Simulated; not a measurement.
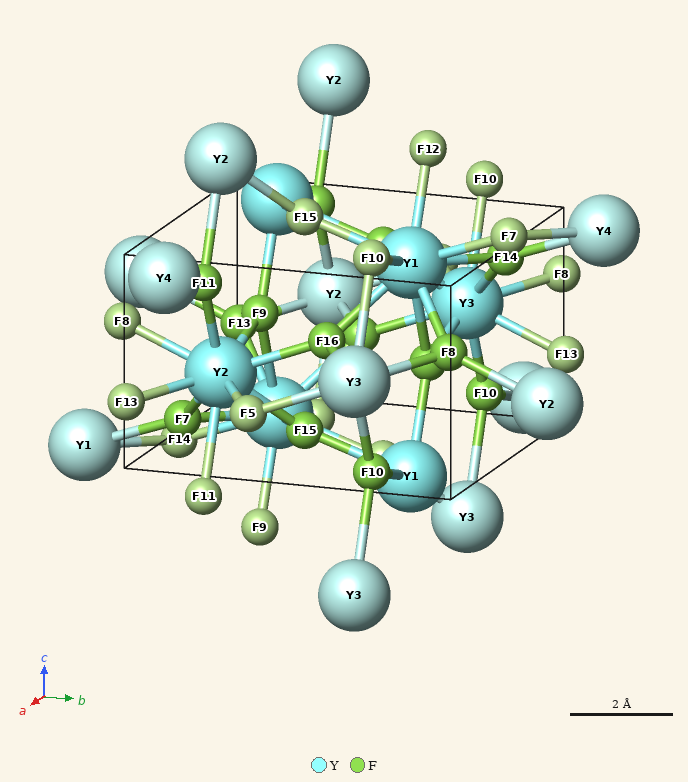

**Figure 1.** The structure as given in the input (ball-and-stick view of the cell of the calculation, seen slightly off an axis; neighbours outside the cell are drawn fainter; atoms are numbered from 1 in the order of the input).

**Field-gradient calculation of YF3**

- system: YF3 (Pnma, 16 atoms in the cell)
- method: DFT, PBE, plane-wave PAW, default files, scalar-relativistic, no spin polarisation

The structure derives from a Materials Project entry. Figures and captions count atoms from 1; the log counts them from 0 in places.

## The input
```yaml
crystal:
  lattice:
    - [6.38818413, 0.0, 0.0]
    - [0.0, 6.85619609, 0.0]
    - [0.0, 0.0, 4.35539975]
  atoms:
    - { symbol: "Y", position: [0.63082763, 0.75, 0.93669724] }
    - { symbol: "Y", position: [0.86917237, 0.25, 0.43669724] }
    - { symbol: "Y", position: [0.13082763, 0.75, 0.56330276] }
    - { symbol: "Y", position: [0.36917237, 0.25, 0.06330276] }
    - { symbol: F, position: [0.16554485, 0.43706078, 0.38135667] }
    - { symbol: F, position: [0.33445515, 0.56293922, 0.88135667] }
    - { symbol: F, position: [0.66554485, 0.06293922, 0.11864333] }
    - { symbol: F, position: [0.83445515, 0.93706078, 0.61864333] }
    - { symbol: F, position: [0.52183381, 0.25, 0.58597858] }
    - { symbol: F, position: [0.97816619, 0.75, 0.08597858] }
    - { symbol: F, position: [0.02183381, 0.25, 0.91402142] }
    - { symbol: F, position: [0.47816619, 0.75, 0.41402142] }
    - { symbol: F, position: [0.16554485, 0.06293922, 0.38135667] }
    - { symbol: F, position: [0.33445515, 0.93706078, 0.88135667] }
    - { symbol: F, position: [0.66554485, 0.43706078, 0.11864333] }
    - { symbol: F, position: [0.83445515, 0.56293922, 0.61864333] }
kpoints:
  mp_grid: { grid: [4, 4, 6] }
scf:
  occupations: { method: fermi_dirac, width: 0.01 }
hamiltonian:
  xc: pbe
  pseudopotentials: { kind: paw }
output:
  forces: true
  stress: true
  populations: true
  efg: { contact_densities: true }
```

Hardware: 4 threads of Arm Neoverse N1, 54 GiB of memory available, shared host.

Command:
```bash
dft run input.yaml --threads 4 --pin off --max-ram 8192MiB --backend cpu --events-out ev --progress --plain --runs-dir out
```

## The program's output
```
Y: output.efg is read without spin–orbit coupling, which moves field gradients at and beside such atoms by some per cent and up to a factor of two; PAW files take it under magnetization.noncollinear and magnetization.spin_orbit
Engine: dft, aarch64-unknown-linux-gnu
Pseudopotentials: kind: paw
Pseudopotential: Y, paw, valence charge 11, recommended cutoff 420 eV (normal), Y.paw
Pseudopotential: F, paw, valence charge 7, recommended cutoff 420 eV (normal), F.paw
Functional definition: PBE
  parameter kappa = 0.804
  parameter beta = 0.06672455060314922
  exchange = pbe_x(kappa = kappa, mu = beta*pi^2/3)
  correlation = pbe_c(beta = beta)
Crystal: 16 atoms, lattice volume = 190.761 Å³
Basis set: ecut = 420 eV, 3721 PW (Γ), exchange–correlation on 90×96×60 points (8 copies of the dense FFT grid, shifted against one another)
Bands: 80, of which v1, the nominal top of the filled ones, is band 64 counted from 1 (63 counted from 0)
Symmetry: 8 space group operations
Space group: Pnma (ITA 62), of the structure as read, at distance tolerance 5.8e-5 Å
k-points: 36 of 96
Non-local potential: Y, projectors of the file, l = 0: 3, l = 1: 2, l = 2: 2, l = 3: 1
Non-local potential: F, projectors of the file, l = 0: 2, l = 1: 2, l = 2: 1
PAW form: soft (Blöchl's): semilocal exchange-correlation on the pseudo side does not see the compensation charge
PAW one-centre angular grid: Y, 590 points (default); XC on 64 Gauss nodes
PAW one-centre angular grid: F, 110 points (default); XC on 64 Gauss nodes
Initial density: superposition of atomic densities (neutral atoms: chi_scale 0, normalization atom), corrected by the library's trained network
Initial wavefunctions: pseudopotential atomic-orbital guess
Functional: x = pbe(κ = 0.804, μ = 0.2195149727645171), c = pbe(β = 0.06672455060314922)
SCF iter   1: F=—  HF=-25127.430797 eV  |F-HF|=—  |Δ(HF+E_count)|=         —  Δρ=1.40e-3  dr2=9.99e-4  ethr=1.77e-3  ⟨swp⟩=5.8  Hψ=10381  notcnv=0  defer=35
preconditioner: auto → Resta (q_TF=auto, 2.553 Å⁻¹)  ε∞=3.8  [insulator: Δε(μ)=7.918 eV  Ē_g=17.703 eV  σ=0.010 eV  W_gap=1.00  n_scr=54 (ndim 8)  ℏωp=29.5 eV  f_vac=0.034  D(μ)=0.00/eV (n_scr^D=0)  ε∞_Penn≈3.8]
SCF iter   2: F=—  HF=-25127.435412 eV  |F-HF|=—  |Δ(HF+E_count)|=   4.61e-3  Δρ=7.72e-4  dr2=3.08e-4  ethr=7.81e-7  ⟨swp⟩=2.5  Hψ=5971  notcnv=0  defer=325
SCF iter   3: F=—  HF=-25127.436839 eV  |F-HF|=—  |Δ(HF+E_count)|=   1.43e-3  Δρ=2.04e-4  dr2=4.68e-5  ethr=2.41e-7  ⟨swp⟩=2.0  Hψ=5110  notcnv=0  defer=325
SCF iter   4: F=—  HF=-25127.436380 eV  |F-HF|=—  |Δ(HF+E_count)|=   4.59e-4  Δρ=5.08e-5  dr2=3.31e-6  ethr=3.65e-8  ⟨swp⟩=2.0  Hψ=4480  notcnv=0  defer=325
SCF iter   5: F=—  HF=-25127.436382 eV  |F-HF|=—  |Δ(HF+E_count)|=   2.65e-6  Δρ=1.49e-5  dr2=3.48e-7  ethr=2.59e-9  ⟨swp⟩=2.0  Hψ=3851  notcnv=0  defer=325
SCF iter   6: F=-25127.436382 eV  HF=-25127.436382 eV  |F-HF|=1.33e-8  |Δ(HF+E_count)|=   2.07e-7  Δρ=6.17e-6  dr2=5.72e-8  ethr=7.81e-11  ⟨swp⟩=8.9  Hψ=11531  notcnv=0
SCF 1 converged in 6 iterations: F = -25127.436382 eV  dr2 = 5.72e-8
  greatest PAW one-centre occupation: 0.994 electrons in one spin orbital (limit 2), on the Y atom at site 3 (counted from 0), in its partial waves of l = 0
SCF converged after 6 iterations
Free energy (F): -25127.436382 eV
Harris-Foulkes:  -25127.436382 eV  (|F-HF|=1.33e-8)
Internal energy: -25127.436382 eV  (E = F + TS)
E sigma→0 (E₀):  -25127.436382 eV
Fermi energy:    9.552427 eV
--- Per-component energies (eV) ---
  E_band       = -638.429211
  E_kinetic    = 3709.269676
  E_local      = -8202.005767  (includes V_loc(G=0)·N_el)
  E_nonlocal   = 1078.059842
  E_hartree    = 2909.738906
  E_xc         = -1660.523380
  E_vxc        = -2036.211956  (∫ρ·V_xc dr)
  E_paw        = -13708.999667  (= ΣΔE_a)
  E_vpaw       = -1007.053946  (= ΣTr[D̂ρ^β])
  E_aug_tail   = 0.025077  (compensation charges beyond the density's cutoff)
  E_ewald      = -9253.001070
  E_smearing   = -0.000000  (= −TS)
  E_closure    = -0.000000  (closes the sum)
  Σ components = -25127.436382   (vs F -25127.436382, Δ=0.00e0)
--- Forces (eV/Å), atoms counted from 1 ---
  atom   1  Y      0.00065645     0.00000000     0.01708588
  atom   2  Y     -0.00065645     0.00000000     0.01708588
  atom   3  Y      0.00065645    -0.00000000    -0.01708588
  atom   4  Y     -0.00065645    -0.00000000    -0.01708588
  atom   5  F      0.00195999    -0.00647433     0.00178547
  atom   6  F     -0.00195999     0.00647433     0.00178547
  atom   7  F      0.00195999     0.00647433    -0.00178547
  atom   8  F     -0.00195999    -0.00647433    -0.00178547
  atom   9  F      0.00483134     0.00000000     0.02785779
  atom  10  F     -0.00483134     0.00000000     0.02785779
  atom  11  F      0.00483134    -0.00000000    -0.02785779
  atom  12  F     -0.00483134    -0.00000000    -0.02785779
  atom  13  F      0.00195999     0.00647433     0.00178547
  atom  14  F     -0.00195999    -0.00647433     0.00178547
  atom  15  F      0.00195999    -0.00647433    -0.00178547
  atom  16  F     -0.00195999     0.00647433    -0.00178547
  max |Σ_I F_I| component: 5.20e-18 eV/Å
--- Stress (GPa, compression-positive) ---
        4.031140       0.000000       0.000000
        0.000000       4.304399       0.000000
        0.000000       0.000000       4.448386
  P = ⅓ Tr σ = 4.2613 GPa (42.613 kbar)
--- PAW observables at the nuclei: V_zz in 10²¹ V/m², potentials from the cell's mean, atoms counted from 1 ---
  atom   1  Y  V_zz =    +6.561857   η = 0.4474   by run symmetry: allowed
            electrostatic potential = -5714.077689 V   contact ρ = 443887.949223 e/Å³
  atom   2  Y  V_zz =    +6.561857   η = 0.4474   by run symmetry: allowed
            electrostatic potential = -5714.077689 V   contact ρ = 443887.949223 e/Å³
  atom   3  Y  V_zz =    +6.561857   η = 0.4474   by run symmetry: allowed
            electrostatic potential = -5714.077689 V   contact ρ = 443887.949223 e/Å³
  atom   4  Y  V_zz =    +6.561857   η = 0.4474   by run symmetry: allowed
            electrostatic potential = -5714.077689 V   contact ρ = 443887.949223 e/Å³
  atom   5  F  V_zz =    -5.248715   η = 0.4867   by run symmetry: allowed
            electrostatic potential = -740.429458 V   contact ρ = 3126.628276 e/Å³
  atom   6  F  V_zz =    -5.248715   η = 0.4867   by run symmetry: allowed
            electrostatic potential = -740.429458 V   contact ρ = 3126.628276 e/Å³
  atom   7  F  V_zz =    -5.248715   η = 0.4867   by run symmetry: allowed
            electrostatic potential = -740.429458 V   contact ρ = 3126.628276 e/Å³
  atom   8  F  V_zz =    -5.248715   η = 0.4867   by run symmetry: allowed
            electrostatic potential = -740.429458 V   contact ρ = 3126.628276 e/Å³
  atom   9  F  V_zz =    -5.623178   η = 0.3893   by run symmetry: allowed
            electrostatic potential = -740.593672 V   contact ρ = 3126.691021 e/Å³
  atom  10  F  V_zz =    -5.623178   η = 0.3893   by run symmetry: allowed
            electrostatic potential = -740.593672 V   contact ρ = 3126.691021 e/Å³
  atom  11  F  V_zz =    -5.623178   η = 0.3893   by run symmetry: allowed
            electrostatic potential = -740.593672 V   contact ρ = 3126.691021 e/Å³
  atom  12  F  V_zz =    -5.623178   η = 0.3893   by run symmetry: allowed
            electrostatic potential = -740.593672 V   contact ρ = 3126.691021 e/Å³
  atom  13  F  V_zz =    -5.248715   η = 0.4867   by run symmetry: allowed
            electrostatic potential = -740.429458 V   contact ρ = 3126.628276 e/Å³
  atom  14  F  V_zz =    -5.248715   η = 0.4867   by run symmetry: allowed
            electrostatic potential = -740.429458 V   contact ρ = 3126.628276 e/Å³
  atom  15  F  V_zz =    -5.248715   η = 0.4867   by run symmetry: allowed
            electrostatic potential = -740.429458 V   contact ρ = 3126.628276 e/Å³
  atom  16  F  V_zz =    -5.248715   η = 0.4867   by run symmetry: allowed
            electrostatic potential = -740.429458 V   contact ρ = 3126.628276 e/Å³
--- Band table (eV; the first three rows and the last of 36) ---
  k-point 0: bands = ["-33.1478", "-33.1196", "-33.0958", "-33.0883", "-15.9619", "-15.7907", "-15.7537", "-15.1313", "-14.9547", "-14.9515", "-14.8742", "-14.3918", "-14.3516", "-14.3190", "-14.3175", "-14.2073", "-13.1060", "-13.0928", "-13.0583", "-13.0293", "-12.9688", "-12.8373", "-12.6716", "-12.5853", "-12.3014", "-11.8056", "-11.7931", "-11.5885", "1.8702", "2.4708", "2.4827", "2.4890", "2.6264", "2.6926", "2.7917", "2.9298", "3.1183", "3.2764", "3.4107", "3.4657", "3.5034", "3.5665", "3.7267", "3.7877", "3.8752", "4.0380", "4.2353", "4.2453", "4.2530", "4.3104", "4.4495", "4.4536", "4.4829", "4.5236", "4.7567", "4.7807", "4.8860", "5.1096", "5.2386", "5.3119", "5.4233", "5.4654", "5.5138", "5.5397", "13.5902", "13.8178", "13.8670", "14.0274", "14.2042", "14.3416", "14.3752", "14.4642", "14.6042", "14.6667", "14.7961", "14.9435", "14.9731", "15.3446", "15.4154", "15.5017"]
  k-point 1: bands = ["-33.1444", "-33.1191", "-33.0958", "-33.0885", "-15.9077", "-15.7356", "-15.7232", "-15.1706", "-15.0366", "-14.9919", "-14.9030", "-14.6047", "-14.6012", "-14.3425", "-14.3200", "-14.2171", "-13.1063", "-13.0036", "-12.9977", "-12.9290", "-12.7974", "-12.6736", "-12.6267", "-12.5160", "-12.2768", "-11.8482", "-11.8195", "-11.6355", "1.9967", "2.3058", "2.3692", "2.4300", "2.5304", "2.6753", "2.7260", "3.0588", "3.1719", "3.3910", "3.4485", "3.4985", "3.5597", "3.6072", "3.7085", "3.7220", "4.0316", "4.0848", "4.1346", "4.2210", "4.2214", "4.2733", "4.4736", "4.4958", "4.5414", "4.5923", "4.7352", "4.8793", "4.9050", "5.1719", "5.1860", "5.1865", "5.3364", "5.3636", "5.4971", "5.5476", "13.7006", "13.8443", "14.0089", "14.0290", "14.0315", "14.1990", "14.3921", "14.4313", "14.6511", "14.6848", "14.8342", "14.9034", "14.9665", "15.1943", "15.5278", "15.5844"]
  k-point 2: bands = ["-33.1359", "-33.1203", "-33.0949", "-33.0897", "-15.7526", "-15.6382", "-15.6043", "-15.2654", "-15.2454", "-15.2188", "-14.8960", "-14.7801", "-14.7570", "-14.5091", "-14.4990", "-14.3342", "-13.0612", "-12.9295", "-12.8150", "-12.7430", "-12.6384", "-12.5274", "-12.3496", "-12.2441", "-12.1791", "-12.0070", "-11.9005", "-11.7715", "2.0792", "2.1355", "2.2320", "2.3919", "2.5116", "2.5871", "2.7875", "3.2270", "3.2643", "3.4098", "3.4127", "3.4628", "3.5133", "3.6864", "3.7696", "4.0647", "4.0909", "4.1308", "4.1738", "4.1852", "4.2237", "4.2813", "4.3517", "4.4918", "4.5257", "4.5601", "4.6192", "4.9426", "4.9554", "5.0556", "5.0621", "5.1917", "5.2518", "5.3031", "5.5486", "5.5620", "13.5920", "13.6906", "13.9190", "13.9937", "14.0713", "14.1027", "14.4546", "14.5819", "14.5860", "14.7791", "14.8013", "15.0839", "15.1360", "15.3696", "15.3706", "15.5470"]
  k-point 35: bands = ["-33.1093", "-33.1093", "-33.1093", "-33.1093", "-15.7384", "-15.7384", "-15.7384", "-15.7384", "-14.9396", "-14.9396", "-14.9396", "-14.9396", "-14.3775", "-14.3775", "-14.3775", "-14.3775", "-13.0052", "-13.0052", "-13.0052", "-13.0052", "-12.5974", "-12.5974", "-12.5974", "-12.5974", "-11.7521", "-11.7521", "-11.7521", "-11.7521", "2.4841", "2.4841", "2.4841", "2.4841", "2.6605", "2.6605", "2.6605", "2.6605", "3.2131", "3.2131", "3.2131", "3.2131", "3.8006", "3.8006", "3.8006", "3.8006", "4.0097", "4.0097", "4.0097", "4.0097", "4.4271", "4.4271", "4.4271", "4.4271", "4.7805", "4.7805", "4.7805", "4.7805", "4.9657", "4.9657", "4.9657", "4.9657", "5.3808", "5.3808", "5.3808", "5.3808", "13.8281", "13.8281", "13.8281", "13.8281", "14.2962", "14.2962", "14.2962", "14.2962", "14.9161", "14.9161", "14.9161", "14.9161", "15.3563", "15.3563", "15.3563", "15.3563"]
--- Löwdin populations: 16 sites ---
  site symbol       q [e]
     0      Y      9.5845
     1      Y      9.5845
     2      Y      9.5845
     3      Y      9.5845
     4      F      7.4362
     5      F      7.4362
     6      F      7.4362
     7      F      7.4362
     8      F      7.4619
     9      F      7.4619
    10      F      7.4619
    11      F      7.4619
    12      F      7.4362
    13      F      7.4362
    14      F      7.4362
    15      F      7.4362
  spilling = 0.002539 (of n_electrons = 128.000000)
```

## File populations.tsv
```
# site	symbol	l	j	q
# orbitals = lowdin
# n_electrons = 128.000000
# spilling = 0.002539
0	Y	0_4S	-	1.972987
0	Y	0_5S	-	0.308339
0	Y	1_4P	-	5.983002
0	Y	2_4D	-	1.320146
1	Y	0_4S	-	1.972987
1	Y	0_5S	-	0.308339
1	Y	1_4P	-	5.983002
1	Y	2_4D	-	1.320146
2	Y	0_4S	-	1.972987
2	Y	0_5S	-	0.308339
2	Y	1_4P	-	5.983002
2	Y	2_4D	-	1.320146
3	Y	0_4S	-	1.972987
3	Y	0_5S	-	0.308339
3	Y	1_4P	-	5.983002
3	Y	2_4D	-	1.320146
4	F	0_2S	-	1.844871
4	F	1_2P	-	5.591314
5	F	0_2S	-	1.844871
5	F	1_2P	-	5.591314
6	F	0_2S	-	1.844871
6	F	1_2P	-	5.591314
7	F	0_2S	-	1.844871
7	F	1_2P	-	5.591314
8	F	0_2S	-	1.855692
8	F	1_2P	-	5.606202
9	F	0_2S	-	1.855692
9	F	1_2P	-	5.606202
10	F	0_2S	-	1.855692
10	F	1_2P	-	5.606202
11	F	0_2S	-	1.855692
11	F	1_2P	-	5.606202
12	F	0_2S	-	1.844871
12	F	1_2P	-	5.591314
13	F	0_2S	-	1.844871
13	F	1_2P	-	5.591314
14	F	0_2S	-	1.844871
14	F	1_2P	-	5.591314
15	F	0_2S	-	1.844871
15	F	1_2P	-	5.591314
```

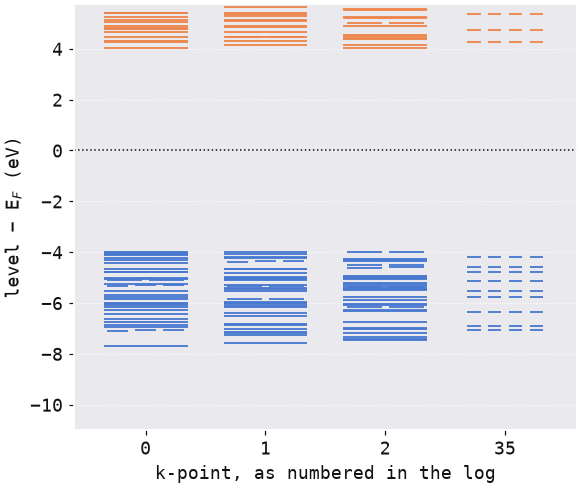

**Figure 2.** Kohn–Sham levels near the Fermi level (dotted) at the few k-points that the log prints; levels within 0.02 eV of each other stand side by side. Among these points the highest filled and lowest empty levels are 8.03 eV apart; the gap on the full mesh, 7.92 eV, has an edge at a point that isn't printed.

## Key numbers

- outcome: converged
- space group (tolerance 0.01 Å): Pnma (62)
- electrons treated: 128
- free energy: −25127.4364 eV
- Fermi energy: 9.552 eV
- gap on the k-point mesh: 7.92 eV
- pressure: 4.26 GPa
- field gradient V_zz (10²¹ V/m²): Y 6.56, Y 6.56, Y 6.56, Y 6.56, F −5.25, F −5.25, F −5.25, F −5.25 (the first 8 of 16 sites)
- largest force (length of the vector): 0.028 eV/Å
- wall time: 23 s (CPU time 89 s)
- peak memory: 0.87 GiB

The program warns: the field gradients leave out spin–orbit coupling.
